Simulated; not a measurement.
## EuMg2Sb2: which magnetic order is lowest

Does EuMg2Sb2 prefer parallel or opposed moments?

Calculated with an electronic-structure code; LDA with U = 4.8 eV on Eu f; plane-wave spin-polarised DFT, collinear, default PAW files, self-consistent single point.

**Measured values to reproduce.**

For EuMg2Sb2, trigonal CaAl2Si2-type (flux-grown single crystal, 1.8 K), “A-type antiferromagnetic order in semiconducting EuMg2Sb2 single crystals” (2022, arxiv:2204.05261) gives, by isothermal magnetization up to 5.5 T: moment (saturation moment per Eu, both field directions) 7 ± 0.5 μB [field-induced saturation moment above the critical fields, not the zero-field ordered …].

Most raw output is cut from this account.

In doubt: couplings from runs with rigid moments are approximate, which bears on exchange couplings and what follows from them.

### 1. The starting structure

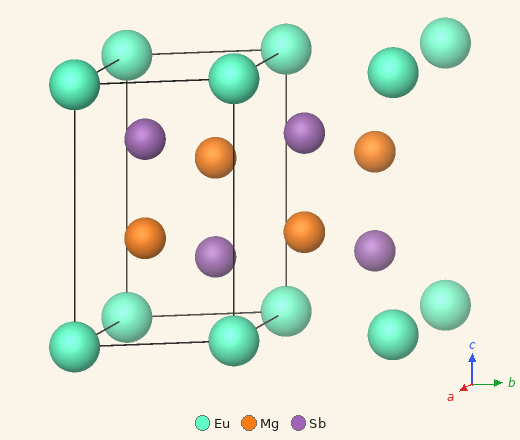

Start, viewed slightly off an axis; europium green, magnesium orange, antimony purple. 1×2×1 cells are drawn. Some periodic images of atoms are drawn too.

### 2. Order 1, typed as ferro +

The density is converged from the given moments; the state reached depends on that start.

All moments start parallel, the simplest order.

input.yaml reads:

```yaml
crystal:
  lattice:
    - [4.695, 0.0, 0.0]
    - [-2.3475, 4.0659892708, 0.0]
    - [0.0, 0.0, 7.724]
  atoms:
    - { symbol: Eu, position: [0.0, 0.0, 0.0], spin: 7.0 }
    - { symbol: Mg, position: [0.3333333333, 0.6666666667, 0.6308] }
    - { symbol: Mg, position: [0.6666666667, 0.3333333333, 0.3692] }
    - { symbol: Sb, position: [0.6666666667, 0.3333333333, 0.7471] }
    - { symbol: Sb, position: [0.3333333333, 0.6666666667, 0.2529] }
magnetization:
  spin_polarized: true
kpoints:
  mp_grid: { grid: [10, 10, 6] }
hamiltonian:
  xc: lda
  hubbard:
    sites: [{ species: Eu, l: f, u_eff: 4.8 }]
    projectors: ortho-atomic
scf:
  occupations: { method: fermi_dirac, width: 0.15 }
checkpoint:
  write: ground.run
  compress: false
  write_wavefunctions: false
  write_every: 100000
```

On the command line:

```sh
$ dft run input.yaml --threads 4 --pin off --max-ram 8192MiB --backend cpu --events-out ev --progress --plain --runs-dir out
```

Elapsed: 12 s, on 4 threads of AMD EPYC 9R45, shared host; peak memory 1.1 GiB.

Site moment by atom:

```csv
atom,site moment (μB)
Eu1,6.94
Mg2,-0.01
Mg3,-0.01
Sb4,-0.02
Sb5,-0.02
```

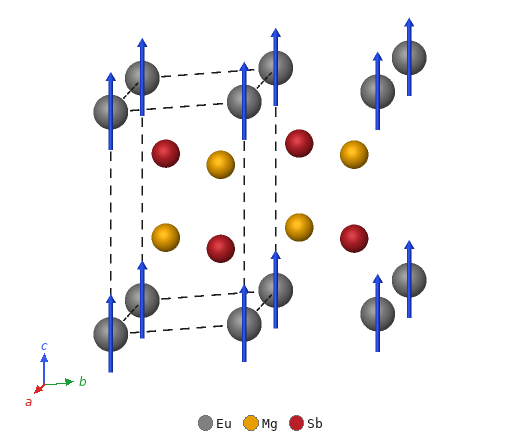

Site moment as arrows, the longest 6.94 μB. Up and down stand for the sign. Arrows give size and sign along the axis of quantisation, drawn up and down the page. 1×2×1 cells are drawn. Some periodic images of atoms are drawn too.

The run ends ferromagnetic, with moments up to 6.94 μB.

### 3. Order 2, typed as antiferro q=(0,1/2,0) +−

Wavevectors q are in fractions of the reciprocal vectors of the first cell as typed.

Now an order with opposed moments, at the same cutoff and smearing.

The cell is doubled to 10 atoms to hold this order.

input.yaml, the sections that differ from step 2:

```yaml
crystal:
  lattice:
    - [4.695, 0.0, 0.0]
    - [-4.695, 8.1319785416, 0.0]
    - [0.0, 0.0, 7.724]
  atoms:
    - { symbol: Eu, position: [0.0, 0.0, 0.0], spin: 7.0 }
    - { symbol: Eu, position: [0.0, 0.5, 0.0], spin: -7.0 }
    - { symbol: Mg, position: [0.3333333333, 0.3333333334, 0.6308] }
    - { symbol: Mg, position: [0.3333333333, 0.8333333333, 0.6308] }
    - { symbol: Mg, position: [0.6666666667, 0.1666666666, 0.3692] }
    - { symbol: Mg, position: [0.6666666667, 0.6666666666, 0.3692] }
    - { symbol: Sb, position: [0.6666666667, 0.1666666666, 0.7471] }
    - { symbol: Sb, position: [0.6666666667, 0.6666666666, 0.7471] }
    - { symbol: Sb, position: [0.3333333333, 0.3333333334, 0.2529] }
    - { symbol: Sb, position: [0.3333333333, 0.8333333333, 0.2529] }
kpoints:
  mp_grid: { grid: [10, 5, 6] }
output:
  write_density: true
  write_potential: true
  elf: true
  volumetric_format: npy
# magnetization, hamiltonian, scf, checkpoint: as in step 2
```

Run time: 73 s. Hardware: 4 threads; peak memory 3.8 GiB.

Site moment by atom:

```csv
atom,site moment (μB)
Eu1,6.94
Eu2,-6.94
Mg3,0.00
Mg4,0.00
Mg5,0.00
Mg6,0.00
Sb7,0.00
Sb8,0.00
Sb9,0.00
Sb10,0.00
```

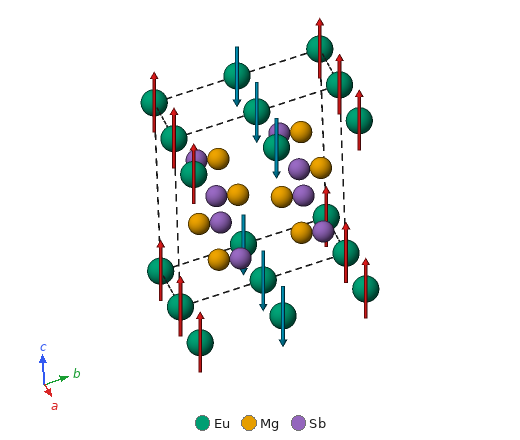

Site moment as arrows, the longest 6.94 μB. Up and down stand for the sign. Arrows give size and sign along the axis of quantisation, drawn up and down the page. The two directions have two colours. 2×1×1 cells are drawn. Some periodic images of atoms are drawn too.

The run ends antiferromagnetic, with moments up to 6.94 μB, 0.213 meV an atom above the first run in free energy.

### 4. Energies of the orders

Lowest of the starts tried; no proof of the ground state. Ranking, by row:

```csv
typed order,final state,order kept,energy over the lowest (meV an atom),energy (meV a magnetic atom),largest moment (μB),net moment (μB a cell),atoms
ferro +,ferromagnetic,yes,0,0,6.939,7,5
"antiferro q=(0,1/2,0) +-",antiferromagnetic,yes,0.213,1.067,6.941,0,10
```

### 5. Results

```json
{"lowest state found": "ferromagnetic (typed ferro +)", "largest site moment in that state": "6.94 μB", "net moment a cell in that state": "7 μB", "next state": "antiferromagnetic, 1.07 meV a magnetic atom higher"}
```

In words: Of the runs that finished, the ferromagnetic state from the start «ferro +» lies lowest, with moments up to 6.94 μB, 1.1 meV a magnetic atom below the next, an antiferromagnetic state. The two lowest states lie so close that the mesh, the functional or spin–orbit coupling could swap them. The moments on Eu change by no more than 1 % between the orders, so they keep their size. A coupling run on the lowest state with moments reads a negative rotation (-0.75 meV a cell at q = (0.00, 0.00, -0.50) of its cell, a point of a coarse mesh), so another order, collinear or not, may lie lower; for orders in the ranking the self-consistent energies outweigh this reading. These are free energies at a smearing of 0.15 eV; extrapolated to zero width the step to the next state is 0.698 meV a magnetic atom.

What this leaves open: Only 2 distinct end states were reached, which is no proof of the ground state: further patterns and wavevectors are not in the ranking. Computed site moments are spin alone, and a bulk measurement is set against the net moment of the parallel state; measured ones hold the orbital part as well. The cell is a database entry; whether it is the phase that this substance takes at low temperature was not checked, so the results belong to this structure alone. The 4f shell is half filled, so it carries no orbital moment to first order.

Calculation against experiment:

| quantity | measured | LDA with U = 4.8 eV on Eu f |
| --- | --- | --- |
| moment (net of the parallel state, a Eu) (μB) | 7 | 7.00 (+0.0 %) |

Measured values from arxiv:2204.05261 (2022).

**Verdict.** The moment matches within 0.05 %. No cell relaxation is part of this session.

[Logs and program files are shortened in this print: banners, set-up blocks, solver, clock and traceback lines can be left out without a mark of their own.]

[Logs are printed without paths, hosts, clocks, repeated set-up lines and the standing remarks that a program may print on its own settings, such as how far it seeks lower states.]

[Hosts, paths, dates, database ids (printed as entryN), source tags and the programs' standing remarks are cut or masked in the printed files.]

[Where a cell is said to come from a database of computed structures, the database is the Materials Project.]
